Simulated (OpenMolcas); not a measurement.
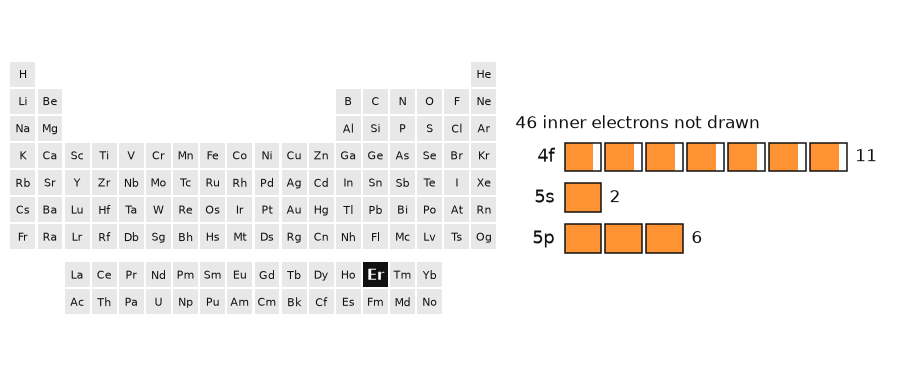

Left, the place of erbium in the periodic table; right, the outer shells of the leading configuration of the lowest level: a box for each of the 2l + 1 orbitals, shaded by the share of the shell that is filled, with the electron count at the right.

**Er³⁺: multiconfigurational calculation (part 1 of 2)**

Er³⁺, among 12 point charges of −1 e at 2.21 Å, cuboctahedron (Oh), whose field is part of the energies. Computed at this level: state-averaged CASSCF, active space 11 electrons in the shell 4f, basis ANO-RCC-VDZP, DKH2 scalar Hamiltonian, spin-orbit coupling by RASSI with atomic mean-field integrals (OpenMolcas).

The input:
```
&GATEWAY
Coord
1

Er 0.0 0.0 0.0
Basis=ANO-RCC-VDZP
Group=XYZ
NoMove
AngMom=0.0 0.0 0.0
AMFI
XField
6 Angstrom 0
1.562706 1.562706 0.000000 -1.000000
1.562706 -1.562706 0.000000 -1.000000
0.000000 1.562706 1.562706 -1.000000
0.000000 1.562706 -1.562706 -1.000000
1.562706 0.000000 1.562706 -1.000000
1.562706 0.000000 -1.562706 -1.000000
&SEWARD
&RASSCF
FileOrb=start.orb
Symmetry=2
Spin=4
nActEl=11 0 0
Inactive=15 12
Ras2=0 7
CIRoot=35 35 1
SDav=35
CIMx=300
Iter=120 100
PrWF=0.3
OrbListing=Nothing
MaxOrb=0
>>> COPY $Project.JobIph JOB001
&RASSCF
FileOrb=start.orb
Symmetry=2
Spin=2
nActEl=11 0 0
Inactive=15 12
Ras2=0 7
CIRoot=112 112 1
SDav=112
CIMx=300
Iter=120 100
PrWF=0.3
OrbListing=Nothing
MaxOrb=0
CIOnly
>>> COPY $Project.JobIph JOB002
&RASSI
NrOfJobIphs=2 30 73
1 2 3 4 5 6 7 8 9 10 11 12 13 14 15 16 17 18 19 20 21 22 23 24 25 26 27
28 29 30
1 2 3 4 5 6 7 8 9 10 11 12 13 14 15 16 17 18 19 20 21 22 23 24 25 26 27
28 29 30 31 32 33 34 35 36 37 38 39 40 41 42 43 44 45 46 47 48 49 50 51
52 53 54 55 56 57 58 59 60 61 62 63 64 65 66 67 68 69 70 71 72 73
IphNames
JOB001
JOB002
EJob
SpinOrbit
DIPRint=1.0
SOCoupling=1000.0
Subsets=2
Property=9
'ANGMOM' 1 'ANGMOM' 2 'ANGMOM' 3 'MLTPL  1' 1 'MLTPL  1' 2 'MLTPL  1' 3
'AMFI' 1 'AMFI' 2 'AMFI' 3
SOProperty=3
'ANGMOM' 1 'ANGMOM' 2 'ANGMOM' 3
```

The file start.orb holds starting orbitals from an earlier step. A driver script formed the levels outside the program, from RASSI's spin-orbit matrix and the active-space energies, averaged over the components of each term or state.

Launched with:
```bash
OMP_NUM_THREADS=1 MOLCAS_MEM=2252 MOLCAS_PROJECT=a pymolcas a.inp > a.log  # once for each step of the input, in one work folder
```

The program's output (extracts):
```
--- SEWARD ---
Basis set label: ER.ANO-RCC...7S6P4D2F1G.

      Electronic valence basis set:
      ------------------
      Associated Effective Charge  68.000000 au
      Associated Actual Charge     68.000000 au
      Nuclear Model: Point charge

      Shell  nPrim  nBasis  Cartesian Spherical Contaminant
         s      25       7        X
         p      22       6        X
         d      15       4                 X
         f      11       2                 X
         g       4       1                 X
                  Relativistic Douglas-Kroll-Hess integrals:
                    - DKH order of Hamiltonian: 2
                    - DKH order of Properties : 0
                  Atomic mean-field integrals
--- RASSCF ---
Wave function specifications:
      -----------------------------

      Number of closed shell electrons          54
      Number of electrons in active shells      11
      Max number of holes in RAS1 space          0
      Max nr of electrons in RAS3 space          0
      Number of inactive orbitals               27
      Number of active orbitals                  7
      Number of secondary orbitals              34
      Spin quantum number                      1.5
      State symmetry                             2
Orbital specifications:
      -----------------------

      Symmetry species                           1   2
                                                ag  au
      Frozen orbitals                            0   0
      Inactive orbitals                         15  12
      Active orbitals                            0   7
      RAS1 orbitals                              0   0
      RAS2 orbitals                              0   7
      RAS3 orbitals                              0   0
      Secondary orbitals                        21  13
      Deleted orbitals                           0   0
      Number of basis functions                 36  32
      Number of CSFs                            35
      Number of root(s) required                35
      Iter CI   SX   CI       RASSCF       Energy    max ROT     max BLB   max BLB  Level Ln srch  Step   QN
          iter iter root      energy       change     param      element    value   shift minimum  type update
 Nr of preliminary CI iterations:   1
      Total energies have been shifted. Add               -13000.00 au
        1   1    9    0   -81.33370247    0.00E+00  -6.58E-02   18  31 2  3.68E-01*  0.00   0.00    SX    NO
        2   1   10    0   -81.36441102   -3.07E-02*  7.31E-02   16  29 2 -3.66E-01*  0.00   0.00    SX    NO
        3   1    9    0   -81.34306545    2.13E-02*  7.39E-02   18  31 2  4.11E-01*  0.00   0.00    SX    NO
        4   1   10    0   -81.34922019   -6.15E-03*  7.59E-02   16  29 2 -3.83E-01*  0.01   0.00    SX    NO
        5   1    8    0   -81.32939928    1.98E-02*  4.11E-02   16  29 2  4.32E-01*  0.00   0.49    SX   YES
        6   1    9    0   -81.48429912   -1.55E-01*  2.44E-03   16  29 2 -2.29E-02*  0.00   0.94    QN   YES
        7   1    8    0   -81.48484259   -5.43E-04*  5.35E-04   16  29 2  5.31E-03*  0.00   0.85    QN   YES
        8   1    7    0   -81.48486441   -2.18E-05* -3.73E-05   12  25 2  1.68E-04*  0.00   1.02    QN   YES
        9   1    6    0   -81.48486447   -6.53E-08* -5.07E-06   12  25 2  2.48E-05   0.00   1.09    QN   YES
       10   1    4    0   -81.48486447   -7.73E-10  -4.20E-07   15  17 1  1.09E-06   0.00   1.00    QN   YES
      Convergence after 10 iterations
       11   1    4    0   -81.48486447    1.09E-11  -4.20E-07   16  22 2  8.58E-08   0.00   1.00    QN   YES
      Natural orbitals and occupation numbers for root  1
      sym 2:   2.000000   1.839823   1.160177   1.839823   1.160177   1.160177   1.839823
      Natural orbitals and occupation numbers for root  2
      sym 2:   1.481101   1.530316   1.404294   1.602000   1.212313   1.809124   1.960853
      Natural orbitals and occupation numbers for root  3
      sym 2:   1.960761   1.793970   1.230381   1.600780   1.403487   1.465775   1.544846
::    RASSCF root number  1 Total energy: -13081.56850724
::    RASSCF root number  2 Total energy: -13081.56807643
::    RASSCF root number  3 Total energy: -13081.56807643
::    RASSCF root number  4 Total energy: -13081.56807643
::    RASSCF root number  5 Total energy: -13081.56761198
::    RASSCF root number  6 Total energy: -13081.56761198
::    RASSCF root number  7 Total energy: -13081.56739205
::    RASSCF root number  8 Total energy: -13081.56739205
::    RASSCF root number  9 Total energy: -13081.56739205
::    RASSCF root number 10 Total energy: -13081.56736533
::    RASSCF root number 11 Total energy: -13081.56697817
::    RASSCF root number 12 Total energy: -13081.56697817
::    RASSCF root number 13 Total energy: -13081.56697817
::    RASSCF root number 14 Total energy: -13081.48519237
::    RASSCF root number 15 Total energy: -13081.48519237
::    RASSCF root number 16 Total energy: -13081.48519237
::    RASSCF root number 17 Total energy: -13081.48487146
::    RASSCF root number 18 Total energy: -13081.48462406
::    RASSCF root number 19 Total energy: -13081.48461626
::    RASSCF root number 20 Total energy: -13081.48461626
::    RASSCF root number 21 Total energy: -13081.48461626
::    RASSCF root number 22 Total energy: -13081.43801569
::    RASSCF root number 23 Total energy: -13081.43801569
::    RASSCF root number 24 Total energy: -13081.43801569
::    RASSCF root number 25 Total energy: -13081.43787192
::    RASSCF root number 26 Total energy: -13081.43787192
::    RASSCF root number 27 Total energy: -13081.43734249
::    RASSCF root number 28 Total energy: -13081.43734249
::    RASSCF root number 29 Total energy: -13081.43734249
::    RASSCF root number 30 Total energy: -13081.43659348
--- RASSCF ---
Wave function specifications:
      -----------------------------

      Number of closed shell electrons          54
      Number of electrons in active shells      11
      Max number of holes in RAS1 space          0
      Max nr of electrons in RAS3 space          0
      Number of inactive orbitals               27
      Number of active orbitals                  7
      Number of secondary orbitals              34
      Spin quantum number                      0.5
      State symmetry                             2
Orbital specifications:
      -----------------------

      Symmetry species                           1   2
                                                ag  au
      Frozen orbitals                            0   0
      Inactive orbitals                         15  12
      Active orbitals                            0   7
      RAS1 orbitals                              0   0
      RAS2 orbitals                              0   7
      RAS3 orbitals                              0   0
      Secondary orbitals                        21  13
      Deleted orbitals                           0   0
      Number of basis functions                 36  32
      Number of CSFs                           112
      Number of root(s) required               112
      Iter CI   SX   CI       RASSCF       Energy    max ROT     max BLB   max BLB  Level Ln srch  Step   QN
          iter iter root      energy       change     param      element    value   shift minimum  type update
 Nr of preliminary CI iterations:   1
        1   1    0    0-13081.35996938    0.00E+00   0.00E+00   16  29 2 -1.00E-02*  0.00   0.00    SX    NO
      Natural orbitals and occupation numbers for root  1
      sym 2:   1.607860   1.593401   1.565333   1.547929   1.562697   1.526799   1.595980
      Natural orbitals and occupation numbers for root  2
      sym 2:   1.609635   1.592597   1.557904   1.596665   1.533056   1.564649   1.545494
      Natural orbitals and occupation numbers for root  3
      sym 2:   1.558431   1.609590   1.530681   1.589796   1.546521   1.566911   1.598069
::    RASSCF root number  1 Total energy: -13081.48636580
::    RASSCF root number  2 Total energy: -13081.48636580
::    RASSCF root number  3 Total energy: -13081.48636580
::    RASSCF root number  4 Total energy: -13081.48634583
::    RASSCF root number  5 Total energy: -13081.48634583
::    RASSCF root number  6 Total energy: -13081.48634583
::    RASSCF root number  7 Total energy: -13081.48631994
::    RASSCF root number  8 Total energy: -13081.48631994
::    RASSCF root number  9 Total energy: -13081.48624034
::    RASSCF root number 10 Total energy: -13081.48624034
::    RASSCF root number 11 Total energy: -13081.48624034
::    RASSCF root number 12 Total energy: -13081.45947564
::    RASSCF root number 13 Total energy: -13081.45947564
::    RASSCF root number 14 Total energy: -13081.45947564
::    RASSCF root number 15 Total energy: -13081.45933185
::    RASSCF root number 16 Total energy: -13081.45933185
::    RASSCF root number 17 Total energy: -13081.45928042
::    RASSCF root number 18 Total energy: -13081.45928042
::    RASSCF root number 19 Total energy: -13081.45928042
::    RASSCF root number 20 Total energy: -13081.45924423
::    RASSCF root number 21 Total energy: -13081.44522023
::    RASSCF root number 22 Total energy: -13081.44522023
::    RASSCF root number 23 Total energy: -13081.44522023
::    RASSCF root number 24 Total energy: -13081.44518473
::    RASSCF root number 25 Total energy: -13081.44518473
::    RASSCF root number 26 Total energy: -13081.44518473
::    RASSCF root number 27 Total energy: -13081.44486795
::    RASSCF root number 28 Total energy: -13081.44475516
::    RASSCF root number 29 Total energy: -13081.44475516
::    RASSCF root number 30 Total energy: -13081.44475516
```

(Continued in part 2.) Outcome of the run: converged.

Timing: the OpenMolcas run behind this took 24 s of wall time on one thread of Arm Neoverse V2. The host was shared, so the time is rough.
